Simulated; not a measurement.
## Electronic structure of KNdS2 in real space

Input

```
crystal:
  lattice:
    - [2.0950838454, 1.2095972222, 7.3482115635]
    - [-2.0950838454, 1.2095972222, 7.3482115635]
    - [0.0, -2.4191944442, 7.3482115635]
  atoms:
    - { symbol: Nd, position: [0.5, 0.5, 0.5], spin: 3.0 }
    - { symbol: K, position: [0.0, 0.0, 0.0] }
    - { symbol: S, position: [0.76405, 0.76405, 0.76405] }
    - { symbol: S, position: [0.23595, 0.23595, 0.23595] }
hamiltonian:
  xc: pbe
  pseudopotentials: { kind: paw }
magnetization:
  spin_polarized: true
kpoints:
  mp_grid: { grid: [8, 8, 8] }
scf:
  occupations: { method: fermi_dirac, width: 0.05 }
output:
  forces: true
  stress: true
  eigenvalues: true
  write_density: true
  write_potential: true
  elf: true
  volumetric_format: npy
```

Command:

```sh
dft run input.yaml --threads 2 --pin off --max-ram 5120MiB --backend cpu --events-out ev --progress --plain --runs-dir out
```

Below, planes, directions and counts refer to the conventional cell (a = 4.19 Å, b = 4.19 Å, c = 22.04 Å, α = 90.00°, β = 90.00°, γ = 120.00°).

Space group R-3m; the SCF solution may not be the lowest one; no Hubbard U on the f states and no spin–orbit coupling; the program warned that an open shell was started evenly filled; spin-polarised.

The calculation used an electronic-structure code, Kohn-Sham DFT of a periodic cell, PBE, built-in PAW.

The density is the valence pseudo-density of a PAW calculation; it isn't the true density close to the nuclei.

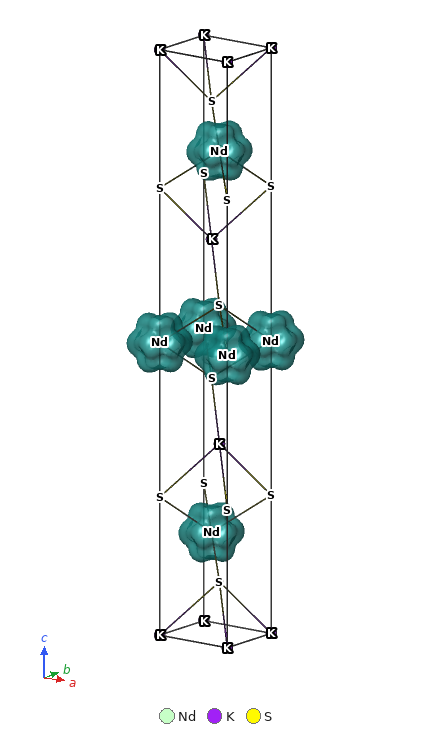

Figure 1. Isosurface of the spin density (up minus down) at +0.04 e/Å³ (teal), seen slightly off an axis. Sticks mark near contacts.

Where is the spin, and how is it ordered?

The spin density sits on Nd: +3.1 μB (×3) in one cell of 12 atoms, with smaller moments on S (up to −0.06 μB): parallel moments, as they must be, since the calculation's own cell holds one magnetic site. The cell of the calculation (4 atoms) carries 3.0 μB of net spin moment.

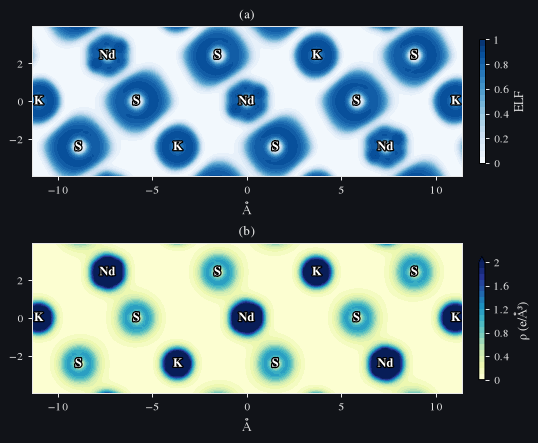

Figure 2. (a) ELF; (b) valence charge density (pseudo) on the (110) plane of the conventional cell.

Describe what can be read from this map.

The plane passes through Nd, K and S nuclei. Nd–S (2.86 Å): the density is about 0.28 e/Å³ at the midpoint; the ELF peaks at about 0.85 in the valence shell of S, 0.8 Å from its nucleus, and drops to about 0.20 between the two atoms (no shared electron pair shows on this line). K–S (3.23 Å): the density is about 0.09 e/Å³ at the midpoint; the ELF peaks at about 0.85 in the valence shell of S, 0.9 Å from its nucleus, and drops to about 0.05 between the two atoms: a closed-shell, largely ionic contact. Between the atoms the lowest density in this plane is 0.008 e/Å³. The features right at Nd and K lie inside the PAW spheres, where the map follows smoothed inner orbitals and isn't to be read closely.

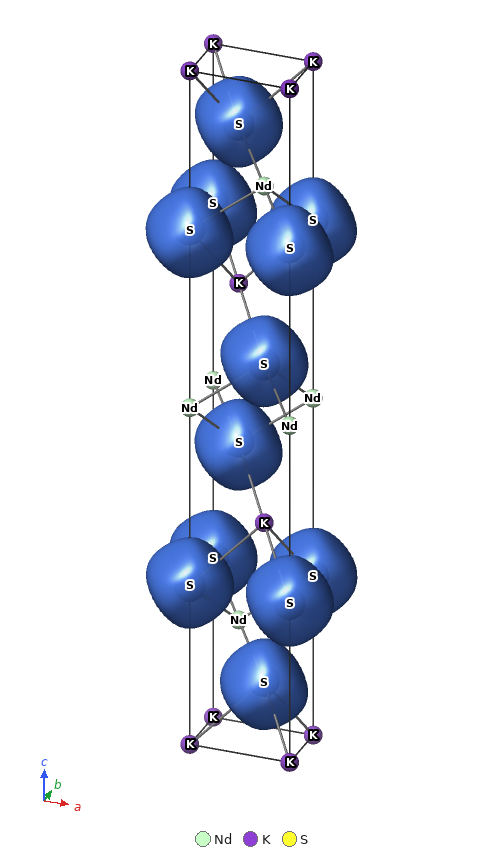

Figure 3. Isosurface of the electron localisation function at 0.65 (blue), seen slightly off an axis. Core shells and regions of very low density are left out. Sticks mark near contacts.

Describe the localisation domains.

The ELF exceeds this value in six regions wrapped around S (the valence shell of each), counted in one cell of 12 atoms. Regions shared between cells count once.

Run time: the PBE single point behind this (4 atoms in its input) took 22 s of wall time on 2 threads of AMD EPYC 7B13 (Zen 3), with a peak memory of 0.6 GiB. The host was shared, and the program was a development build.
